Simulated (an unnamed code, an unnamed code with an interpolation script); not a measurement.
# From a coarse GW mesh to bands everywhere: AcOCl (P4/nmm)

G0W0 gives levels on a mesh alone; what do the bands of AcOCl (P4/nmm) look like between the points?

Calculated with the unnamed code; LDA, Wannier functions and G0W0, plane waves, PAW.

The database entry behind the starting cell is an old determination (1949), so it need not match the best structure at ambient conditions.

### Step 1. The starting structure

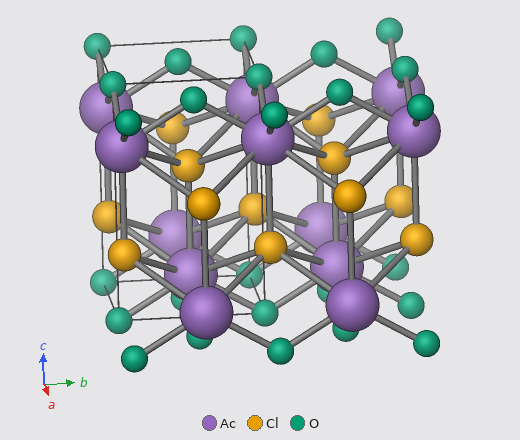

Start, viewed slightly off an axis; actinium purple, chlorine orange, oxygen teal. 2×2×1 cells are drawn. Some periodic images of atoms are drawn too.

The cell and positions come from the Crystallography Open Database and are kept as given unless a step says otherwise. Spin-orbit coupling is left out unless a step names it.

### Step 2. LDA bands

The cheap functional maps the bands first; the places of the edges decide which points the dearer methods must see.

This step: DFT, LDA, plane waves, PAW; PAW set dft+soft_1.

Input file input.yaml:

```yaml
crystal:
  lattice:
    - [4.25, 0.0, 0.0]
    - [0.0, 4.25, 0.0]
    - [0.0, 0.0, 7.08]
  atoms:
    - { symbol: Ac, position: [0.0, 0.5, 0.18] }
    - { symbol: Ac, position: [0.5, 0.0, 0.82] }
    - { symbol: Cl, position: [0.0, 0.5, 0.64] }
    - { symbol: Cl, position: [0.5, 0.0, 0.36] }
    - { symbol: O, position: [0.0, 0.0, 0.0] }
    - { symbol: O, position: [0.5, 0.5, 0.0] }
kpoints:
  mp_grid: { grid: [4, 4, 2] }
  band_path:
    path:
      - [[0.0, 0.0, 0.0], [0.0, 0.5, 0.0], [0.5, 0.5, 0.0], [0.0, 0.0, 0.0], [0.0, 0.0, 0.5], [0.0, 0.5, 0.5], [0.5, 0.5, 0.5], [0.0, 0.0, 0.5]]
      - [[0.0, 0.5, 0.0], [0.0, 0.5, 0.5]]
      - [[0.5, 0.5, 0.0], [0.5, 0.5, 0.5]]
    npoints: 10
hamiltonian:
  xc: lda
  pseudopotentials:
    kind: paw
    paw: { Cl: "soft_1/Cl.paw", O: "soft_1/O.paw" }
    xc_functional: pbe
scf:
  occupations: { method: fermi_dirac, width: 0.02 }
  n_extra_bands: 68
output:
  eigenvalues: true
  fatbands: true
  write_density: true
  write_potential: true
  elf: true
  volumetric_format: npy
```

Command:

```sh
dft run input.yaml --threads 8 --pin off --max-ram 18432MiB --backend cpu --events-out ev --progress --plain --runs-dir out
```

Numbers of over 12 decimals in the logs are rounded to 6 here.

The log of the run:

```text
Ac: projections on atomic orbitals take those of the free atom [Xe 4f14] 5d10 5f0 6s2 6p6 6d1 7s2, of charge +0.00 (hamiltonian.pseudopotentials.projection_atoms); the dataset's partial waves leave at most 8.6e-6 of an orbital's norm unspanned inside its sphere
scf.n_extra_bands = 68 over 34 filled bands (N_el = 68.0): the run solves 102 bands
Engine: dft, x86_64-unknown-linux-gnu
Pseudopotentials: kind: paw
Pseudopotential: Ac, paw, valence charge 21, recommended cutoff 590 eV (normal), Ac.paw
Pseudopotential: Cl, paw, valence charge 7, recommended cutoff 420 eV (normal), soft_1/Cl.paw
Pseudopotential: O, paw, valence charge 6, recommended cutoff 420 eV (normal), soft_1/O.paw
Functional definition: SPW92
  exchange = slater_x
  correlation = pw_c
Crystal: 6 atoms, lattice volume = 127.883 Å³
Basis set: ecut = 590 eV, 4193 PW (Γ)
Bands: 102, of which v1, the nominal top of the filled ones, is band 34 counted from 1 (33 counted from 0)
Symmetry: 16 space group operations
Space group: P4/nmm (ITA 129), of the structure as read, at distance tolerance 5.0e-5 Å
k-points: 12 of 32
Non-local potential: Ac, projectors of the file, l = 0: 3, l = 1: 3, l = 2: 3, l = 3: 3
Non-local potential: Cl, projectors of the file, l = 0: 2, l = 1: 2, l = 2: 1
Non-local potential: O, projectors of the file, l = 0: 2, l = 1: 2, l = 2: 1
PAW form: soft (Blöchl's): semilocal exchange-correlation on the pseudo side does not see the compensation charge
PAW frozen core: Ac, regenerated for the run's functional, and the local potential with it (the file was generated under x = pbe(κ = 0.804, μ = 0.219515), c = pbe(β = 0.066725))
PAW frozen core: Cl, regenerated for the run's functional, and the local potential with it (the file was generated under x = pbe(κ = 0.804, μ = 0.219515), c = pbe(β = 0.066725))
PAW frozen core: O, regenerated for the run's functional, and the local potential with it (the file was generated under x = pbe(κ = 0.804, μ = 0.219515), c = pbe(β = 0.066725))
PAW one-centre angular grid: Ac, 590 points (default); XC on 64 Gauss nodes
PAW one-centre angular grid: Cl, 110 points (default); XC on 64 Gauss nodes
PAW one-centre angular grid: O, 110 points (default); XC on 64 Gauss nodes
Initial density: superposition of atomic densities (chi_scale 0.1, normalization cell, long waves kept (reshape's long-wave potential 0.03 eV rms))
Initial wavefunctions: pseudopotential atomic-orbital guess
Functional: x = slater, c = lda
SCF iter   1: F=—  HF=-34570.574335 eV  |F-HF|=—  |Δ(HF+E_count)|=         —  Δρ=6.96e-2  dr2=1.55e1  ethr=3.10e-3  ⟨swp⟩=7.7  Hψ=7117  notcnv=0  defer=447
preconditioner: auto → Resta (q_TF=auto, 2.456 Å⁻¹)  ε∞=1.9  [insulator: Δε(μ)=2.472 eV  Ē_g=22.648 eV  σ=0.020 eV  W_gap=1.00  n_scr=36 (ndim 8)  ℏωp=21.8 eV  f_vac=0.000  D(μ)=0.00/eV (n_scr^D=0)  ε∞_Penn≈1.9]
SCF iter   2: F=—  HF=-34566.802690 eV  |F-HF|=—  |Δ(HF+E_count)|=    3.77e0  Δρ=3.25e-2  dr2=3.93e0  ethr=3.10e-3  ⟨swp⟩=3.0  Hψ=1744  notcnv=0  defer=754
SCF iter   3: F=—  HF=-34565.603306 eV  |F-HF|=—  |Δ(HF+E_count)|=    1.20e0  Δρ=1.01e-2  dr2=5.94e-1  ethr=3.10e-3  ⟨swp⟩=2.2  Hψ=1438  notcnv=0  defer=752
SCF iter   4: F=—  HF=-34565.414466 eV  |F-HF|=—  |Δ(HF+E_count)|=   1.89e-1  Δρ=4.65e-3  dr2=3.99e-2  ethr=8.74e-4  ⟨swp⟩=2.5  Hψ=1255  notcnv=0  defer=748
SCF iter   5: F=—  HF=-34565.400828 eV  |F-HF|=—  |Δ(HF+E_count)|=   1.36e-2  Δρ=1.24e-3  dr2=1.70e-3  ethr=5.87e-5  ⟨swp⟩=2.2  Hψ=1135  notcnv=0  defer=748
SCF iter   6: F=—  HF=-34565.400460 eV  |F-HF|=—  |Δ(HF+E_count)|=   3.68e-4  Δρ=2.09e-4  dr2=3.68e-5  ethr=2.50e-6  ⟨swp⟩=2.0  Hψ=942  notcnv=0  defer=748
SCF iter   7: F=—  HF=-34565.400488 eV  |F-HF|=—  |Δ(HF+E_count)|=   2.76e-5  Δρ=4.29e-5  dr2=1.63e-6  ethr=5.41e-8  ⟨swp⟩=2.0  Hψ=969  notcnv=0  defer=748
SCF iter   8: F=-34565.400488 eV  HF=-34565.400488 eV  |F-HF|=1.89e-9  |Δ(HF+E_count)|=   4.16e-7  Δρ=5.53e-6  dr2=3.75e-8  ethr=1.47e-10  ⟨swp⟩=13.8  Hψ=10703  notcnv=0
SCF 1 converged in 8 iterations: F = -34565.400488 eV  dr2 = 3.75e-8
[...]
NSCF: frozen V_eff on 93 k-points
SCF converged after 8 iterations
Free energy (F): -34565.400488 eV
Harris-Foulkes:  -34565.400488 eV  (|F-HF|=1.89e-9)
Internal energy: -34565.400488 eV  (E = F + TS)
E sigma→0 (E₀):  -34565.400488 eV
Fermi energy:    10.955419 eV
--- Per-component energies (eV) ---
  E_band       = -1235.513760
  E_kinetic    = 1439.555910
  E_local      = -8467.901190  (includes V_loc(G=0)·N_el)
  E_nonlocal   = 1451.593753
  E_hartree    = 3092.771190
  E_xc         = -1584.000132
  E_vxc        = -868.810247  (∫ρ·V_xc dr)
  E_paw        = -24147.743935  (= ΣΔE_a)
  E_vpaw       = -975.495539  (= ΣTr[D̂ρ^β])
  E_aug_tail   = 0.001731  (compensation charges beyond the density's cutoff)
  E_ewald      = -6350.971835
  E_core_change = 1.294021  (= ΣΔE_core)
  E_smearing   = -0.000000  (= −TS)
  E_closure    = 0.000000  (closes the sum)
  Σ components = -34565.400488   (vs F -34565.400488, Δ=0.00e0)
--- Band table (eV; the first three rows and the last of 12) ---
  k-point 0: bands = [... 30 lower, 7.7230, 8.4583, 8.8787, 8.8787, 12.9648, 13.5552, 14.4452, 14.8325, ... 64 higher]
  k-point 1: bands = [... 30 lower, 7.7725, 7.9095, 8.8028, 8.8028, 13.8013, 13.9054, 14.5519, 14.9669, ... 64 higher]
  k-point 2: bands = [... 30 lower, 7.6303, 8.2817, 8.5332, 8.5531, 13.9710, 14.5411, 14.6926, 14.9729, ... 64 higher]
  k-point 11: bands = [... 30 lower, 8.3569, 8.3569, 8.6834, 8.6834, 15.3814, 15.3814, 15.5458, 15.5458, ... 64 higher]
```

Elapsed: 5.1 s, on 8 threads of AMD EPYC 9B45 (Zen 5), shared host; peak memory 1.8 GiB; 39 s of CPU time.

This step gave:

- filled bands: 34
- gap: 4.064 eV
- valence top at: k = (0.300, 0.300, 0.500)
- conduction bottom at: Γ
- least direct gap: 4.086 eV

The gap is indirect, with the least direct gap 0.02 eV higher.

The electronic bands at the labelled points (eV, zero at the top of the highest nominally filled band):

```csv
point,band 31,band 32,band 33,band 34,band 35,band 36,band 37,band 38
Γ,-1.18,-0.44,-0.02,-0.02,4.06,4.65,5.54,5.93
X,-1.06,-1.06,-0.44,-0.44,5.41,5.41,5.91,5.91
M,-0.62,-0.62,-0.19,-0.19,5.96,5.96,6.57,6.57
Γ,-1.18,-0.44,-0.02,-0.02,4.06,4.65,5.54,5.93
Z,-1.13,-0.99,-0.10,-0.10,4.90,5.00,5.65,6.07
R,-0.67,-0.67,-0.48,-0.48,5.47,5.47,6.65,6.65
A,-0.54,-0.54,-0.22,-0.22,6.48,6.48,6.64,6.64
Z,-1.13,-0.99,-0.10,-0.10,4.90,5.00,5.65,6.07
jump to X,-1.06,-1.06,-0.44,-0.44,5.41,5.41,5.91,5.91
R,-0.67,-0.67,-0.48,-0.48,5.47,5.47,6.65,6.65
jump to M,-0.62,-0.62,-0.19,-0.19,5.96,5.96,6.57,6.57
A,-0.54,-0.54,-0.22,-0.22,6.48,6.48,6.64,6.64
```

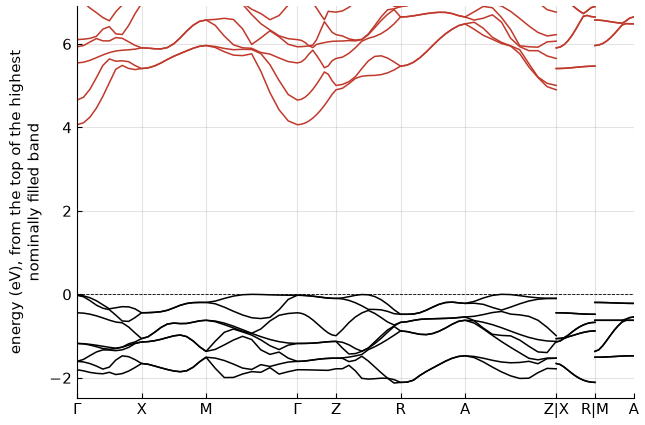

Electronic bands along the path; lines of filled and empty bands in two colours.

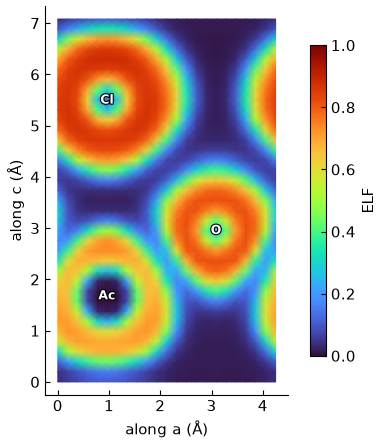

ELF in the ac plane at fractional y = 0.000, with atoms of Ac and Cl and O within 0.2 Å of it. It is the smooth field of the valence electrons, not physical close to the nuclei. The map starts off the cell's origin, so that atoms lie inside it.

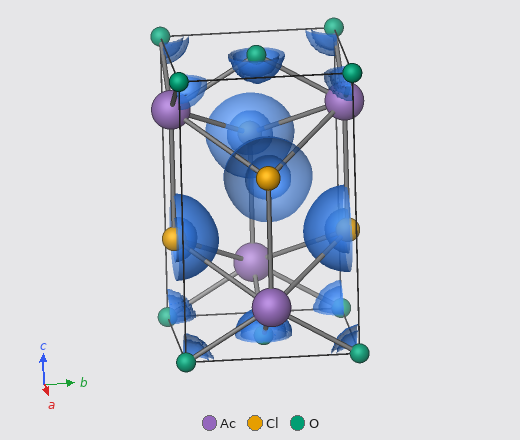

Surface of ELF = 0.81.

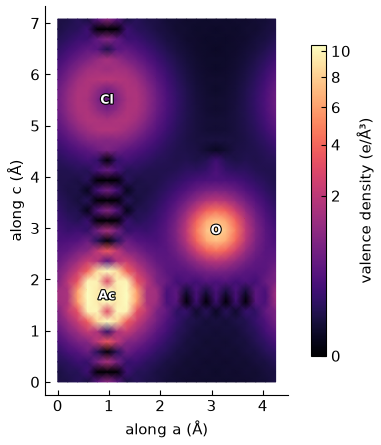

Valence density in the ac plane at fractional y = 0.000, with atoms of Ac and Cl and O within 0.2 Å of it. It is the smooth field of the valence electrons, not physical close to the nuclei. The map starts off the cell's origin, so that atoms lie inside it. The colour scale is stretched toward low values.

### Step 3. Wannier functions (Ac:6d Ac:5f Cl:3p O:2p) on 8×8×4

Localised functions give a small Hamiltonian that interpolates between mesh points at no cost.

This step: maximally localised Wannier functions, LDA, plane waves, PAW; PAW set dft+soft_1.

input.yaml, the sections that differ from step 2:

```yaml
kpoints:
  mp_grid: { grid: [4, 4, 2] }
scf:
  occupations: { method: fixed }
  n_extra_bands: 68
output:
  wannier:
    kmesh: [8, 8, 4]
    projections:
      - { species: Ac, l: d, shell: 6 }
      - { species: Ac, l: f, shell: 5 }
      - { species: Cl, l: p, shell: 3 }
      - { species: O, l: p, shell: 2 }
    minimise: true
    write_hr: true
    seedname: w
    conv_tol: 1.0e-06
    max_iter: 20000
    stability_check: false
    disentanglement:
      window: [5.29, 20.44]
      frozen_window: [5.29, 13.46]
      conv_tol: 1.0e-08
# crystal, hamiltonian: as in step 2
```

The log of the run:

```text
[...]
Crystal: 6 atoms, lattice volume = 127.883 Å³
Basis set: ecut = 590 eV, 4193 PW (Γ)
Bands: 102, of which v1, the nominal top of the filled ones, is band 34 counted from 1 (33 counted from 0)
Symmetry: 16 space group operations
[...]
k-points: 12 of 32
[...]
SCF iter   1: F=—  HF=-34570.581314 eV  |F-HF|=—  |Δ(HF+E_count)|=         —  Δρ=7.05e-2  dr2=1.59e1  ethr=3.10e-3  ⟨swp⟩=6.4  Hψ=4428  notcnv=0  defer=766
[...]
SCF iter   9: F=-34565.400488 eV  HF=-34565.400488 eV  |F-HF|=1.41e-9  |Δ(HF+E_count)|=   2.14e-7  Δρ=3.66e-6  dr2=1.39e-8  ethr=1.47e-10  ⟨swp⟩=16.2  Hψ=12148  notcnv=0
SCF 1 converged in 9 iterations: F = -34565.400488 eV  dr2 = 1.39e-8
[...]
NSCF: frozen V_eff on 49 k-points
the Wannier pass solved 49 of the 256 points of its mesh, and has the states at the others by symmetry: states obtained by the crystal's operations at points that were solved too leave a residual of 8.07e-13 eV (read by the count's bands and the next), within 6.67e-6 eV
SCF converged after 9 iterations
Free energy (F): -34565.400488 eV
[...]
Internal energy: -34565.400488 eV  (E = F + TS)
E sigma→0 (E₀):  -34565.400488 eV
Fermi energy:    8.899996 eV
[...]
--- Band table (eV; the first three rows and the last of 12) ---
  k-point 0: bands = [... 30 lower, 7.7229, 8.4582, 8.8786, 8.8786, 12.9647, 13.5552, 14.4452, 14.8325, ... 64 higher]
  k-point 1: bands = [... 30 lower, 7.7724, 7.9095, 8.8027, 8.8027, 13.8013, 13.9054, 14.5519, 14.9669, ... 64 higher]
  k-point 2: bands = [... 30 lower, 7.6302, 8.2816, 8.5332, 8.5530, 13.9710, 14.5411, 14.6926, 14.9729, ... 64 higher]
  k-point 11: bands = [... 30 lower, 8.3569, 8.3569, 8.6833, 8.6833, 15.3814, 15.3814, 15.5458, 15.5458, ... 64 higher]
Wannier search: line search 1 of at most 20000: gauge-dependent spread (as the search counts it) 21.7551622 Å², largest recent change 2.6e0 Å² against conv_tol 1.0e-6 Å², 0 stops escaped
[...]
WARN: <dir> 3758 periodic images of 3718 elements of H(R) lie 4.88e-4 to 1.95e-3 Å beyond their element's nearest image, near the 9.77e-4 Å window within which an element is shared among its images; whether they share it moves the interpolated H(k) by 9.3e-3 eV (Frobenius norm, root mean square over the Brillouin zone); at the model's own mesh points H(k) does not change
```

The job ended after 26 s (8 threads; peak memory 2.5 GiB).

This step gave:

```
gauge-invariant spread     : 63.90 Å²
diagonal spread            : 0.06325 Å²
off-diagonal spread        : 10.21 Å²
total spread               : 74.17 Å²
least projectability       : 0.3798
localisation steps         : 2066
disentanglement steps      : 710
r.m.s. interpolation error : 6.42e-4 eV
r.m.s. error near the gap  : 6.97e-4 eV
```

Near the gap the model misses directly solved bands by 0.7 meV r.m.s. and by 5 meV at most in the window tested. This tests the starting bands, not the corrections carried with them.

Wannier functions, by row:

```csv
function,x (Å),y (Å),z (Å),spread (Å²),nearest atom,distance (Å)
1,0.001,2.128,0.607,1.875,Ac1,0.667
2,-0.004,2.124,2.137,2.578,Ac1,0.862
3,-0.001,2.121,2.137,2.577,Ac1,0.862
4,0.001,2.128,0.986,5.31,Ac1,0.288
5,0.532,1.661,1.417,1.974,Ac1,0.72
6,2.129,-0.001,6.473,1.875,Ac2,0.667
7,2.121,0.001,4.943,2.577,Ac2,0.862
8,2.124,0.003,4.943,2.578,Ac2,0.862
9,2.128,-0.001,6.094,5.309,Ac2,0.288
10,1.667,-0.536,5.664,1.976,Ac2,0.719
11,-0.301,2.735,1.413,2.098,Ac1,0.694
12,0.635,2.262,1.402,2.225,Ac1,0.662
13,-0.026,1.489,1.392,2.262,Ac1,0.648
14,-0.63,2.301,1.399,2.199,Ac1,0.666
15,0.011,2.133,1.004,1.65,Ac1,0.271
16,0.338,2.724,1.413,2.065,Ac1,0.702
17,-0.554,1.694,1.411,1.989,Ac1,0.715
18,2.726,-0.331,5.666,2.071,Ac2,0.7
19,1.489,0.016,5.688,2.263,Ac2,0.647
20,2.294,0.631,5.681,2.205,Ac2,0.665
21,2.269,-0.634,5.678,2.22,Ac2,0.662
22,2.133,-0.007,6.076,1.65,Ac2,0.271
23,1.687,0.55,5.668,1.986,Ac2,0.716
24,2.733,0.308,5.666,2.092,Ac2,0.696
25,0,2.125,4.457,1.453,Cl3,0.074
26,0,2.125,4.511,1.379,Cl3,0.02
27,0,2.125,4.511,1.379,Cl3,0.02
28,2.125,0,2.623,1.453,Cl4,0.074
29,2.125,0,2.569,1.379,Cl4,0.02
30,2.125,0,2.569,1.379,Cl4,0.02
31,0,0,0,1.208,O5,0
32,0,0,-0.092,1.432,O5,0.092
33,0,0,0.092,1.432,O5,0.092
34,2.125,2.125,0,1.208,O6,0
35,2.125,2.125,0.092,1.432,O6,0.092
36,2.125,2.125,-0.092,1.432,O6,0.092
```

Frozen up to 4.56 eV; above it the model need not follow the bands. Electronic bands along the path, in eV, zero at the valence-band top:

```csv
point,band 31,band 32,band 33,band 34,band 35,band 36,band 37,band 38
Γ,-1.18,-0.44,-0.02,-0.02,4.06,5.93,6.10,6.63
X,-1.06,-1.06,-0.44,-0.44,5.41,5.41,6.29,6.29
M,-0.62,-0.62,-0.19,-0.19,6.34,6.34,6.58,6.58
Γ,-1.18,-0.44,-0.02,-0.02,4.06,5.93,6.10,6.63
Z,-1.13,-0.99,-0.10,-0.10,4.90,5.00,6.07,6.41
R,-0.67,-0.67,-0.48,-0.48,5.49,5.49,6.65,6.65
A,-0.54,-0.54,-0.22,-0.22,6.48,6.48,6.82,6.82
Z,-1.13,-0.99,-0.10,-0.10,4.90,5.00,6.07,6.41
jump to X,-1.06,-1.06,-0.44,-0.44,5.41,5.41,6.29,6.29
R,-0.67,-0.67,-0.48,-0.48,5.49,5.49,6.65,6.65
jump to M,-0.62,-0.62,-0.19,-0.19,6.34,6.34,6.58,6.58
A,-0.54,-0.54,-0.22,-0.22,6.48,6.48,6.82,6.82
```

The same for Kohn-Sham, solved directly:

(Unchanged from step 2.)

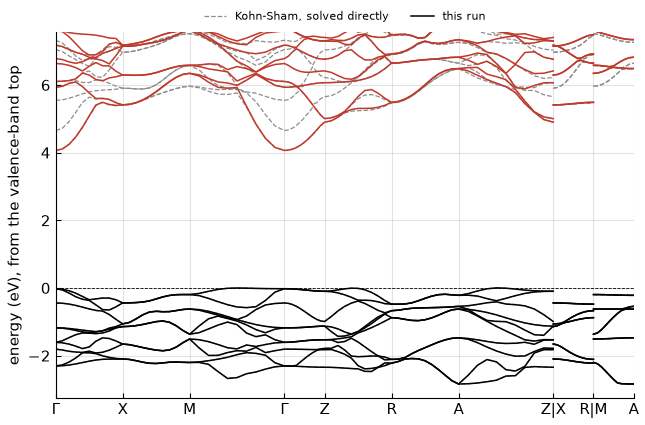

Electronic bands along the path; lines of filled and empty bands in two colours; dashed: Kohn-Sham, solved directly.

(Continued in part 2 of 2.)

[Paths, hosts, dates, memory and timing lines, banners, echoed tables and standing remarks are left out of the program output.]

[Logs are printed without paths, hosts, clocks, repeated set-up lines and the standing remarks that a program may print on its own settings, such as how far it seeks lower states.]

[Runs of the session that timed out or met a known fault of the program may be left out.]

[Hosts, paths, dates, database ids (printed as entryN), source tags and the programs' standing remarks are cut or masked in the printed files.]
